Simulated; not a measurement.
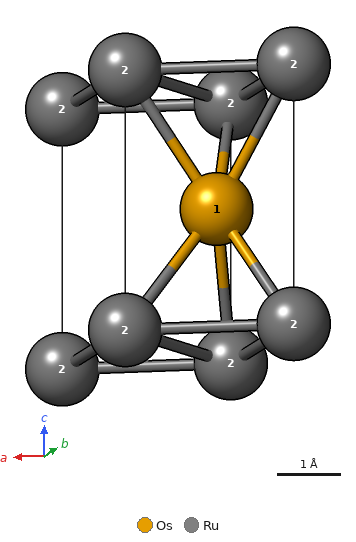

**Figure 1.** The structure as given in the input (ball-and-stick view of the cell of the calculation, seen at an oblique angle; atoms are numbered from 1 in the order of the input). Near neighbours in the crystal (not all of them lie inside the picture): Os has 6 Os at 2.73 Å and 6 Ru at 2.66 Å; Ru has 6 Os at 2.66 Å and 6 Ru at 2.73 Å.

## OsRu: single-point calculation

- system: OsRu (P-6m2, 2 atoms in the cell)
- method: DFT PBE, scalar-relativistic, plane waves, PAW, no spin polarisation

The structure derives from a Materials Project entry. Figures and captions count atoms from 1; the log counts them from 0 in places.

The input:
```yaml
crystal:
  lattice:
    - [2.7270093849, 0.0, 0.0]
    - [-1.3635046924, 2.3616594037, 0.0]
    - [0.0, 0.0, 4.3003183659]
  atoms:
    - { symbol: Os, position: [0.3333333333, 0.6666666667, 0.5] }
    - { symbol: Ru, position: [0.0, 0.0, 0.0] }
basis:
  ecutwfc: 420
kpoints:
  mp_grid: { grid: [9, 9, 4] }
hamiltonian:
  xc: pbe
scf:
  occupations: { method: gaussian, width: 0.1 }
output:
  forces: true
  stress: true
  eigenvalues: true
```

Command:
```bash
dft run input.yaml --threads 2 --pin off --max-ram 5632MiB --backend cpu --events-out ev --progress --plain --runs-dir out
```

What the program printed:
```
Engine: dft, aarch64-unknown-linux-gnu
Pseudopotentials: kind: paw
Pseudopotential: Os, paw, valence charge 16, recommended cutoff 420 eV (normal), Os.paw
Pseudopotential: Ru, paw, valence charge 16, recommended cutoff 420 eV (normal), Ru.paw
Functional definition: PBE
  parameter kappa = 0.804
  parameter beta = 0.06672455060314922
  exchange = pbe_x(kappa = kappa, mu = beta*pi^2/3)
  correlation = pbe_c(beta = beta)
Crystal: 2 atoms, lattice volume = 27.695 Å³
Basis set: ecut = 420 eV, 537 PW (Γ), exchange–correlation on 40×40×60 points (8 copies of the dense FFT grid, shifted against one another)
Bands: 20, of which v1, the nominal top of the filled ones, is band 16 counted from 1 (15 counted from 0)
Symmetry: 12 space group operations
Space group: P-6m2 (ITA 187), of the structure as read, at distance tolerance 3.0e-5 Å
k-points: 36 of 324 (time reversal used)
Non-local potential: Os, projectors of the file, l = 0: 3, l = 1: 2, l = 2: 2, l = 3: 1
Non-local potential: Ru, projectors of the file, l = 0: 3, l = 1: 2, l = 2: 2, l = 3: 1
PAW form: soft (Blöchl's): semilocal exchange-correlation on the pseudo side does not see the compensation charge
PAW one-centre angular grid: Os, 590 points (default); XC on 64 Gauss nodes
PAW one-centre angular grid: Ru, 590 points (default); XC on 64 Gauss nodes
Initial density: superposition of atomic densities (neutral atoms: chi_scale 0, normalization atom), corrected by the library's trained network
Initial wavefunctions: pseudopotential atomic-orbital guess
Functional: x = pbe(κ = 0.804, μ = 0.2195149727645171), c = pbe(β = 0.06672455060314922)
SCF iter   1: F=—  HF=-17263.251435 eV  |F-HF|=—  |Δ(HF+E_count)|=         —  Δρ=9.93e-3  dr2=1.93e-2  ethr=1.77e-3  ⟨swp⟩=4.3  Hψ=2791  notcnv=0
preconditioner: auto → none  [insulator: Δε(μ)=0.137 eV  Ē_g=6.307 eV  σ=0.100 eV  W_gap=0.57  n_scr=8 (ndim 8)  ℏωp=28.2 eV  f_vac=0.000  D(μ)=0.97/eV (n_scr^D=2)  ε∞_Penn≈21.0]
SCF iter   2: F=—  HF=-17263.253165 eV  |F-HF|=—  |Δ(HF+E_count)|=   1.73e-3  Δρ=4.41e-3  dr2=2.62e-3  ethr=6.05e-5  ⟨swp⟩=1.6  Hψ=1044  notcnv=0
SCF iter   3: F=—  HF=-17263.254106 eV  |F-HF|=—  |Δ(HF+E_count)|=   9.41e-4  Δρ=9.47e-4  dr2=1.16e-4  ethr=8.18e-6  ⟨swp⟩=1.4  Hψ=754  notcnv=0
SCF iter   4: F=—  HF=-17263.254148 eV  |F-HF|=—  |Δ(HF+E_count)|=   4.23e-5  Δρ=1.21e-4  dr2=1.29e-6  ethr=3.64e-7  ⟨swp⟩=2.1  Hψ=992  notcnv=0
SCF iter   5: F=—  HF=-17263.254151 eV  |F-HF|=—  |Δ(HF+E_count)|=   2.85e-6  Δρ=1.49e-5  dr2=3.04e-8  ethr=4.04e-9  ⟨swp⟩=2.4  Hψ=1216  notcnv=0
SCF iter   6: F=-17263.254151 eV  HF=-17263.254151 eV  |F-HF|=2.33e-10  |Δ(HF+E_count)|=   4.44e-9  Δρ=2.89e-6  dr2=8.19e-10  ethr=9.49e-11  ⟨swp⟩=2.5  Hψ=2510  notcnv=0
SCF 1 converged in 6 iterations: F = -17263.254151 eV  dr2 = 8.19e-10
  greatest PAW one-centre occupation: 1.000 electrons in one spin orbital (limit 2), on the Os atom at site 0 (counted from 0), in its partial waves of l = 0
```

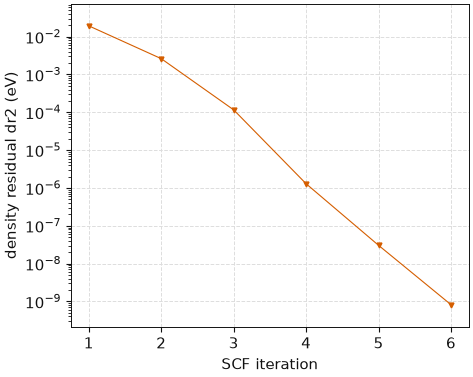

**Figure 2.** Convergence of the self-consistent field: density residual dr2 against the SCF iteration. The residual falls at every step.

```
SCF converged after 6 iterations
Free energy (F): -17263.254151 eV
Harris-Foulkes:  -17263.254151 eV  (|F-HF|=2.33e-10)
Internal energy: -17263.249275 eV  (E = F + TS)
E sigma→0 (E₀):  -17263.251713 eV
Entropy (-TS):   -0.004876 eV (-2.438 meV/atom)
Fermi energy:    24.782917 eV
--- Per-component energies (eV) ---
  E_band       = -121.785207
  E_kinetic    = 1076.015263
  E_local      = -2050.791044  (includes V_loc(G=0)·N_el)
  E_nonlocal   = 340.911234
  E_hartree    = 733.267396
  E_xc         = -457.545407
  E_vxc        = -523.698898  (∫ρ·V_xc dr)
  E_paw        = -12472.309765  (= ΣΔE_a)
  E_vpaw       = -430.756390  (= ΣTr[D̂ρ^β])
  E_aug_tail   = -0.000268  (compensation charges beyond the density's cutoff)
  E_ewald      = -4432.796685
  E_smearing   = -0.004876  (= −TS)
  E_closure    = 0.000000  (closes the sum)
  Σ components = -17263.254151   (vs F -17263.254151, Δ=0.00e0)
--- Forces (eV/Å), atoms counted from 1 ---
  atom   1  Os     0.00000000    -0.00000000     0.00000000
  atom   2  Ru     0.00000000     0.00000000     0.00000000
  max |Σ_I F_I| component: 5.55e-17 eV/Å
--- Stress (GPa, compression-positive) ---
        4.941949       0.000000       0.000000
        0.000000       4.941949       0.000000
        0.000000       0.000000       3.823826
  P = ⅓ Tr σ = 4.5692 GPa (45.692 kbar)
--- Band table (eV; the first three rows and the last of 36) ---
  k-point 0: bands = ["-61.8536", "-48.4564", "-21.4189", "-20.8948", "-20.8948", "-18.4110", "-18.0374", "-18.0374", "14.9262", "17.8847", "21.8200", "21.8200", "22.0775", "22.6089", "22.6089", "23.1374", "23.1374", "25.3067", "26.0928", "26.0928"]
  k-point 1: bands = ["-61.8535", "-48.4570", "-21.3693", "-20.8937", "-20.8937", "-18.4765", "-18.0390", "-18.0390", "15.5324", "18.1230", "21.5506", "21.5506", "21.7273", "22.2240", "22.2240", "23.4343", "23.9884", "23.9884", "26.0832", "26.0832"]
  k-point 2: bands = ["-61.8534", "-48.4576", "-21.3174", "-20.8925", "-20.8925", "-18.5441", "-18.0405", "-18.0405", "16.3616", "18.4138", "21.4490", "21.5241", "21.5241", "21.5715", "21.7766", "21.7766", "25.0934", "25.0934", "25.6235", "25.6235"]
  k-point 35: bands = ["-61.7858", "-48.3484", "-21.4634", "-21.4244", "-21.2357", "-18.5207", "-18.4775", "-18.3807", "19.3944", "19.4375", "20.0971", "20.1567", "21.3879", "21.7952", "23.3082", "23.4380", "25.8940", "26.2160", "32.5637", "33.4015"]
```

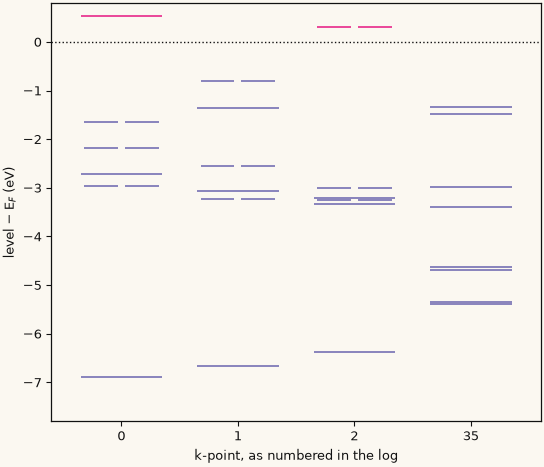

**Figure 3.** Kohn–Sham levels near the Fermi level (dotted) at the few k-points that the log prints; levels within 0.02 eV of each other stand side by side. The system is metallic on the full mesh.

Results in brief:

| quantity | value |
| --- | --- |
| outcome | converged |
| space group (tolerance 0.01 Å) | P-6m2 (187) |
| electrons treated | 32 |
| free energy | −17263.2542 eV |
| Fermi energy | 24.783 eV |
| gap on the k-point mesh | none (metallic) |
| pressure | 4.57 GPa |
| largest force (length of the vector) | under 0.001 eV/Å |
| hardware | 2 threads of Arm Neoverse V1, 24 GiB of memory available, shared host |
| wall time | 0.94 s (CPU time 1.7 s) |
| peak memory | 0.3 GiB |

Spin–orbit coupling is left out, which matters for Os.
